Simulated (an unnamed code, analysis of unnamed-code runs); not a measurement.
## V_P in AlP (F-43m), charge +1

Wanted: the geometry of V_P at charge +1 in AlP (F-43m), and the states that it brings. We take a cell of 216 host atoms with 1 P taken out.

Main program and level: unnamed code; plane-wave PAW DFT, LDA; relaxation and single points of a defect supercell at fixed charge in a uniform background.

## Step 1: The starting structure

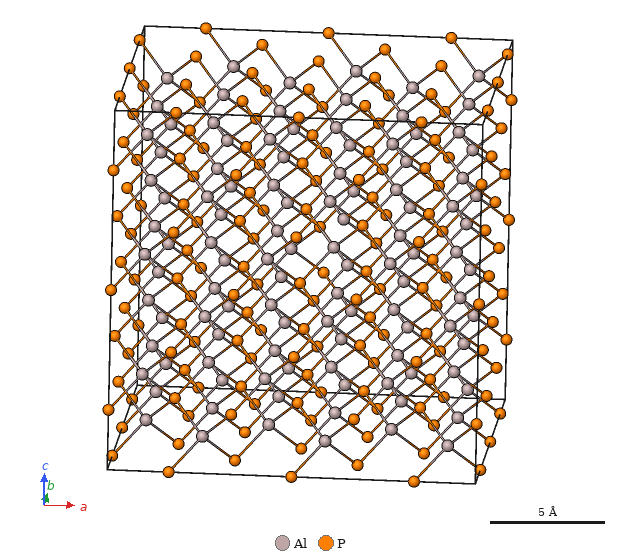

The cell as given, slightly off an axis (aluminium light grey, phosphorus orange). Some periodic images of atoms are drawn too.

The cell holds 215 atoms: 108 Al and 107 P. Cell: a = 16.301 Å, b = 16.301 Å, c = 16.301 Å, α = 90.0°, β = 90.0°, γ = 90.0°. It derives from AlP (space group F-43m). Nearest the centre at fractional (0.417, 0.417, 0.583): Al115 at 2.35 Å, Al106 at 2.35 Å, Al112 at 2.35 Å, Al107 at 2.35 Å, P118 at 3.84 Å, P117 at 3.84 Å, P111 at 3.84 Å, P110 at 3.84 Å. The cell carries charge +1.

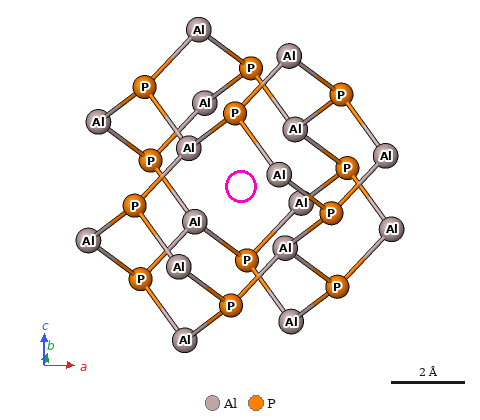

The atoms within 5 Å of the centre. A ring marks the centre wherever it is empty.

Screening for the image-charge correction: ε∞ = 8.28, ε0 = 10.40, computed on the host (DFPT, PBEsol, on the LDA cell), and a cell off the functional's own equilibrium shifts the ionic part.

The cell's shortest repeat is 16.3 Å.

## Step 2: Relaxing the atoms, LDA

Each atom starts 0.05 Å or so off its site in a random direction: a symmetric start keeps its symmetry, and would miss off-centre moves and Jahn–Teller distortions. Forces are taken at the zone centre alone. The cell holds 1 electron fewer than the neutral one, with a uniform background that keeps it neutral on the whole.

Input file qp1.relax_smeared/input.yaml:

```yaml
crystal:
  lattice:
    - [5.43374917, 0.0, 0.0]
    - [0.0, 0.0, -5.43374917]
    - [0.0, 5.43374917, 0.0]
  atoms:
    - { symbol: Al, position: [0.0, 0.0, 0.0] }
    - { symbol: Al, position: [0.0, 0.5, 0.5] }
    - { symbol: Al, position: [0.5, 0.0, 0.5] }
    - { symbol: Al, position: [0.5, 0.5, 0.0] }
    - { symbol: P, position: [0.25, 0.25, 0.75] }
    - { symbol: P, position: [0.25, 0.75, 0.25] }
    - { symbol: P, position: [0.75, 0.25, 0.25] }
    - { symbol: P, position: [0.75, 0.75, 0.75] }
  supercell: [3, 3, 3]
  defects: [{ vacancy: 108 }]
total_charge: 1
basis:
  ecutwfc: 420
  xc_grid: 2
hamiltonian:
  xc: lda
kpoints:
  mp_grid: { grid: [1, 1, 1] }
scf:
  occupations: { method: fermi_dirac, width: 0.01 }
  max_iter: 100
output:
  forces: true
  charged_corrections: { epsilon: 8.28, static_epsilon: 10.4 }
relax:
  f_tol: 0.01
  max_steps: 80
  random_displacement: { amplitude: 0.05, seed: 7 }
checkpoint:
  write: "../qp1.relax_smeared.run"
  compress: false
  write_wavefunctions: true
  write_every: 100000
```

On the command line:

```sh
$ dft run input.yaml --threads 4 --pin off --max-ram 18841MiB --backend cpu --events-out ev --progress --plain --runs-dir out
```

Numbers of over 12 decimals in the logs are rounded to 6 here.

Log:

```text
[... repeated set-up lines and file paths are left out, and long positions are rounded to six places ...]
Engine: dft, aarch64-unknown-linux-gnu
Pseudopotentials: kind: paw
Pseudopotential: Al, paw, valence charge 3, recommended cutoff 420 eV (normal), Al.paw
Pseudopotential: P, paw, valence charge 5, recommended cutoff 420 eV (normal), P.paw
Functional definition: SPW92
  exchange = slater_x
  correlation = pw_c
Crystal: 215 atoms, lattice volume = 4331.741 Å³
Basis set: ecut = 420 eV, 84823 PW (Γ), exchange–correlation on 240×240×240 points (8 copies of the dense FFT grid, shifted against one another)
Bands: 644, of which v1, the nominal top of the filled ones, is band 429 counted from 1 (428 counted from 0)
Symmetry: 1 space group operations
k-points: 1
Non-local potential: Al, projectors of the file, l = 0: 2, l = 1: 2, l = 2: 1
Non-local potential: P, projectors of the file, l = 0: 2, l = 1: 2, l = 2: 2
PAW form: soft (Blöchl's): semilocal exchange-correlation on the pseudo side does not see the compensation charge
PAW frozen core: Al, regenerated for the run's functional, and the local potential with it (the file was generated under x = pbe(κ = 0.804, μ = 0.219515), c = pbe(β = 0.066725))
PAW frozen core: P, regenerated for the run's functional, and the local potential with it (the file was generated under x = pbe(κ = 0.804, μ = 0.219515), c = pbe(β = 0.066725))
PAW one-centre angular grid: Al, 110 points (default); XC on 64 Gauss nodes
PAW one-centre angular grid: P, 110 points (default); XC on 64 Gauss nodes
Initial density: superposition of atomic densities (neutral atoms scaled as one to the charged cell's electrons: chi_scale 0, normalization atom), corrected by the library's trained network
Initial wavefunctions: pseudopotential atomic-orbital guess
Functional: x = slater, c = lda
SCF iter   1: F=—  HF=-133196.815236 eV  |F-HF|=—  |Δ(HF+E_count)|=         —  Δρ=4.12e-3  dr2=1.12e0  ethr=1.77e-3  ⟨swp⟩=8.0  Hψ=3516  notcnv=0  defer=96
preconditioner: auto → Resta (q_TF=auto, 2.083 Å⁻¹)  ε∞=4.9  [insulator: Δε(μ)=1.365 eV  Ē_g=8.400 eV  σ=0.010 eV  W_gap=1.00  n_scr=690 (ndim 8)  ℏωp=16.5 eV  f_vac=0.000  D(μ)=0.00/eV (n_scr^D=0)  ε∞_Penn≈4.9]
SCF iter   2: F=—  HF=-133196.587770 eV  |F-HF|=—  |Δ(HF+E_count)|=   2.27e-1  Δρ=2.33e-3  dr2=2.54e-1  ethr=1.31e-4  ⟨swp⟩=3.0  Hψ=989  notcnv=0  defer=204
SCF iter   3: F=—  HF=-133196.522627 eV  |F-HF|=—  |Δ(HF+E_count)|=   6.51e-2  Δρ=4.35e-4  dr2=2.26e-2  ethr=2.96e-5  ⟨swp⟩=3.0  Hψ=775  notcnv=0  defer=209
SCF iter   4: F=—  HF=-133196.519316 eV  |F-HF|=—  |Δ(HF+E_count)|=   3.31e-3  Δρ=1.03e-4  dr2=1.01e-3  ethr=2.63e-6  ⟨swp⟩=3.0  Hψ=680  notcnv=0  defer=209
SCF iter   5: F=—  HF=-133196.519542 eV  |F-HF|=—  |Δ(HF+E_count)|=   2.26e-4  Δρ=3.06e-5  dr2=9.84e-5  ethr=1.17e-7  ⟨swp⟩=3.0  Hψ=967  notcnv=0  defer=209
SCF iter   6: F=—  HF=-133196.519543 eV  |F-HF|=—  |Δ(HF+E_count)|=   5.66e-7  Δρ=8.40e-6  dr2=6.19e-6  ethr=1.15e-8  ⟨swp⟩=2.0  Hψ=836  notcnv=0  defer=209
SCF iter   7: F=-133196.519542 eV  HF=-133196.519542 eV  |F-HF|=4.19e-7  |Δ(HF+E_count)|=   4.75e-7  Δρ=2.19e-6  dr2=5.65e-7  ethr=2.91e-10  ⟨swp⟩=5.0  Hψ=1749  notcnv=0
SCF 1 converged in 7 iterations: F = -133196.519542 eV  dr2 = 5.65e-7
  greatest PAW one-centre occupation: 0.779 electrons in one spin orbital (limit 2), on the P atom at site 38 (counted from 0), in its partial waves of l = 0
relax step   1: F+E_penalty+E_count = -133196.51954203 eV  Δ(F+E_penalty+E_count) = +0.000e0 eV  max|allowed force component| = 1.108e0 eV/Å  Δτ_max = 0.0000 Å  (7 SCF iters, dr2 threshold 2.50e-6 eV, accepted)
[... the SCF cycles and remarks between the steps are left out from here to the last step ...]
relax step   2: F+E_penalty+E_count = -133199.34936258 eV  Δ(F+E_penalty+E_count) = -2.830e0 eV  max|allowed force component| = 4.009e-1 eV/Å  Δτ_max = 0.1125 Å  (6 SCF iters, dr2 threshold 7.68e-5 eV, accepted)
relax step   3: F+E_penalty+E_count = -133199.63415823 eV  Δ(F+E_penalty+E_count) = -2.848e-1 eV  max|allowed force component| = 2.349e-1 eV/Å  Δτ_max = 0.1648 Å  (6 SCF iters, dr2 threshold 1.00e-5 eV, accepted)
relax step   4: F+E_penalty+E_count = -133199.70498707 eV  Δ(F+E_penalty+E_count) = -7.083e-2 eV  max|allowed force component| = 1.995e-2 eV/Å  Δτ_max = 0.1767 Å  (6 SCF iters, dr2 threshold 7.22e-6 eV, accepted)
SCF iter   1: F=—  HF=-133199.707020 eV  |F-HF|=—  |Δ(HF+E_count)|=         —  Δρ=2.24e-4  dr2=3.07e-3  ethr=2.77e-6  ⟨swp⟩=6.0  Hψ=1816  notcnv=0  defer=209
SCF iter   2: F=—  HF=-133199.706486 eV  |F-HF|=—  |Δ(HF+E_count)|=   5.34e-4  Δρ=1.15e-4  dr2=5.11e-4  ethr=3.58e-7  ⟨swp⟩=2.0  Hψ=947  notcnv=0  defer=209
SCF iter   3: F=—  HF=-133199.706378 eV  |F-HF|=—  |Δ(HF+E_count)|=   1.08e-4  Δρ=2.88e-5  dr2=3.89e-5  ethr=5.96e-8  ⟨swp⟩=2.0  Hψ=757  notcnv=0  defer=209
SCF iter   4: F=—  HF=-133199.706572 eV  |F-HF|=—  |Δ(HF+E_count)|=   1.94e-4  Δρ=4.23e-6  dr2=2.29e-6  ethr=4.53e-9  ⟨swp⟩=3.0  Hψ=758  notcnv=0  defer=209
SCF iter   5: F=—  HF=-133199.706572 eV  |F-HF|=—  |Δ(HF+E_count)|=   9.83e-8  Δρ=1.49e-6  dr2=2.69e-7  ethr=2.67e-10  ⟨swp⟩=2.0  Hψ=831  notcnv=0  defer=209
SCF iter   6: F=-133199.706572 eV  HF=-133199.706572 eV  |F-HF|=1.13e-8  |Δ(HF+E_count)|=   1.79e-8  Δρ=4.04e-7  dr2=1.90e-8  ethr=1.17e-11  ⟨swp⟩=5.0  Hψ=1750  notcnv=0
SCF 5 converged in 6 iterations: F = -133199.706572 eV  dr2 = 1.90e-8
relax step   5: F+E_penalty+E_count = -133199.70657216 eV  Δ(F+E_penalty+E_count) = -1.585e-3 eV  max|allowed force component| = 5.119e-3 eV/Å  Δτ_max = 0.0283 Å  (6 SCF iters, accepted)
NSCF: frozen V_eff on 1 k-points
the band table was solved once a step of the walk had ended and its energy, with any forces and stress, was formed, with the checks that follow a solve (2944 applications of the Hamiltonian). They found nothing against the state; [...]
SCF converged after 6 iterations
Free energy (F): -133199.706572 eV
Harris-Foulkes:  -133199.706572 eV  (|F-HF|=1.13e-8)
Internal energy: -133199.706572 eV  (E = F + TS)
E sigma→0 (E₀):  -133199.706572 eV
Fermi energy:    5.676468 eV
--- Per-component energies (eV) ---
  E_band       = 411.555156
  E_kinetic    = 10117.764054
  E_local      = -9062.721942  (includes V_loc(G=0)·N_el)
  E_nonlocal   = 5006.914668
  E_hartree    = 2701.023026
  E_xc         = -10823.296063
  E_vxc        = -9712.918818  (∫ρ·V_xc dr)
  E_paw        = -105686.424864  (= ΣΔE_a)
  E_vpaw       = -1339.528113  (= ΣTr[D̂ρ^β])
  E_aug_tail   = -0.000068  (compensation charges beyond the density's cutoff)
  E_ewald      = -25471.539378
  E_core_change = 18.573995  (= ΣΔE_core)
  E_smearing   = -0.000000  (= −TS)
  E_closure    = -0.000000  (closes the sum)
  E_deformation_potential = 12.229787  (in the stress; not in F)
  Σ components = -133199.706572   (vs F -133199.706572, Δ=0.00e0)
--- Forces (eV/Å), atoms counted from 1 ---
  atom   1  Al    -0.00199417     0.00108824     0.00061265
  atom   2  Al    -0.00115293    -0.00057733     0.00133363
  [... 37 atoms left out ...]
  atom  40  P     -0.00054384    -0.00027920    -0.00034391
  [... 65 atoms left out ...]
  atom 106  Al     0.00123477     0.00435565     0.00310564
  atom 107  Al    -0.00386410     0.00230317    -0.00483890
  [... 1 atom left out ...]
  atom 109  P     -0.00027782     0.00041756     0.00069684
  atom 110  P      0.00161139    -0.00032184     0.00065313
  atom 111  P      0.00011395    -0.00067994     0.00086162
  atom 112  Al     0.00248651    -0.00449524    -0.00185213
  [... 2 atoms left out ...]
  atom 115  Al    -0.00310578    -0.00243109     0.00276642
  [... 1 atom left out ...]
  atom 117  P      0.00043252    -0.00012791     0.00023853
  atom 118  P      0.00054200    -0.00038398    -0.00069760
  [... 97 atoms left out ...]
  max |Σ_I F_I| component: 5.99e-6 eV/Å
--- Charged-cell corrections in eV (Makov–Payne, q = +1.000 e, ε = 10.400) ---
  F (periodic)     = -133199.706572  (uncorrected; the corrections below are reported, never added to it)
  E_corr1          = +0.120496  (monopole, q²α_M/2εL)
  F Makov-Payne    = -133199.586076  (F + E_corr1; no measured alignment; for a localised charge, not one spread in a band: unchecked)
  no potential alignment in this run, which stands beside a crystal: run the host's input off dft write-host-input, and read the two finished runs by dft place-levels (neither reads a slab, a wire or a sheet, whose cell leaves a vacuum)
--- Band table (eV) ---
  k-point 0: bands = ["-6.6084", "-6.2080", "-6.2080", "-6.2078", [... 636 left out ...] "10.0776", "10.0778", "10.1830", "10.1830"]
--- Relaxed structure (5 steps of the walk, 5 accepted, 0 SCFs on fresh bases) ---
  F+E_penalty+E_count = -133199.70657216 eV   max|allowed force component| = 5.119e-3 eV/Å
  atoms:
    - { symbol: Al, position: [0.000137, -2.857538772019703e-5, 9.850515280989108e-5] }
    - { symbol: Al, position: [8.600330720223011e-5, 0.166711, 0.166737] }
    [... 37 atoms left out ...]
    - { symbol: P, position: [0.252271, 0.581145, 0.584173] }
    [... 65 atoms left out ...]
    - { symbol: Al, position: [0.336287, 0.497177, 0.502919] }
    - { symbol: Al, position: [0.497514, 0.335878, 0.502734] }
    [... 1 atom left out ...]
    - { symbol: P, position: [0.417519, 0.581166, 0.418915] }
    - { symbol: P, position: [0.581368, 0.417332, 0.418852] }
    - { symbol: P, position: [0.581323, 0.581165, 0.582754] }
    - { symbol: Al, position: [0.336197, 0.336040, 0.664088] }
    [... 2 atoms left out ...]
    - { symbol: Al, position: [0.497328, 0.497198, 0.664030] }
    [... 1 atom left out ...]
    - { symbol: P, position: [0.416073, 0.581180, 0.748024] }
    - { symbol: P, position: [0.581316, 0.415905, 0.747987] }
    [... 97 atoms left out ...]
```

It took 6.7 min on 4 threads of Arm Neoverse V2, shared host; peak memory 6.7 GiB.

Relaxation path:

```tsv
step	energy less that of the first step (eV)	largest force component (eV/Å)
1	0.0000	1.1083
2	-2.8298	0.4009
3	-3.1146	0.2349
4	-3.1854	0.0200
5	-3.1870	0.0051
```

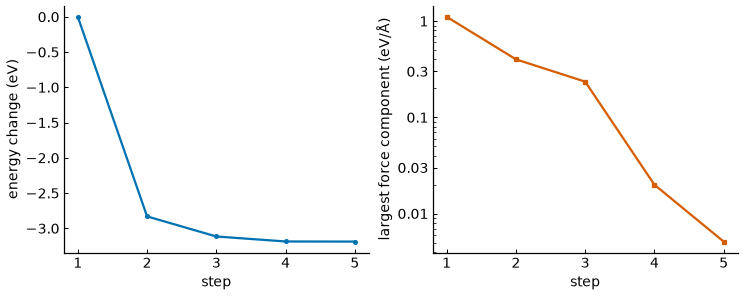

Energy and largest force along the relaxation.

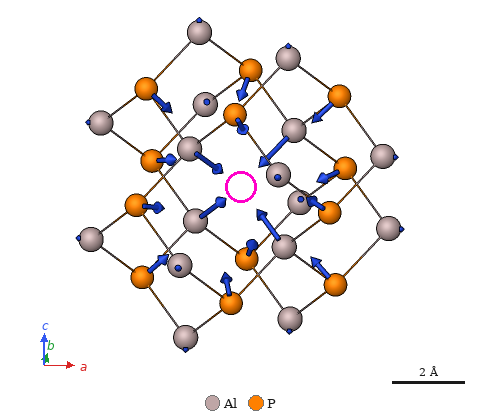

Displacements in the relaxation from the typed sites near the centre, exaggerated, the mean shift taken out; the longest in the cell stands for 0.08 Å. A ring marks the centre wherever it is empty.

The atoms that moved most (Å, from the sites as typed, ahead of the random displacement, the mean shift of all atoms taken out):

```tsv
atom	dx	dy	dz	length
Al106	0.046	0.046	0.045	0.079
Al115	-0.046	-0.045	0.045	0.078
Al112	0.045	-0.044	-0.045	0.077
Al107	-0.043	0.043	-0.042	0.074
P39	0.035	0.035	0.012	0.051
P40	0.035	0.012	0.035	0.051
P118	-0.035	-0.035	0.012	0.051
P109	0.012	0.035	0.035	0.050
```

The largest force component ends at 0.0051 eV/Å, within the tolerance of 0.01 eV/Å. The energy fell by 3.19 eV, counted from the randomly displaced start.

Neighbours of the ideal centre at the end:

```tsv
atom	distance (Å)
Al106	2.271
Al112	2.276
Al115	2.277
Al107	2.280
P39	3.790
P40	3.791
P109	3.791
P16	3.792
P86	3.794
P111	3.794
P47	3.794
P110	3.794
P117	3.795
P94	3.796
P118	3.796
P88	3.797
```

(Continued in part 2 of 2.)

[Logs are printed without paths, hosts, clocks, repeated set-up lines and the standing remarks that a program may print on its own settings, such as how far it seeks lower states.]

[Hosts, paths, dates, database ids (printed as entryN), source tags and the programs' standing remarks are cut or masked in the printed files.]

[A defect's name tells the site on which it was built; relaxed atoms can leave that site.]

[For some hosts the program warned that the k-mesh of the response run may be too coarse for force constants and the static dielectric constant; such warnings are not shown here.]
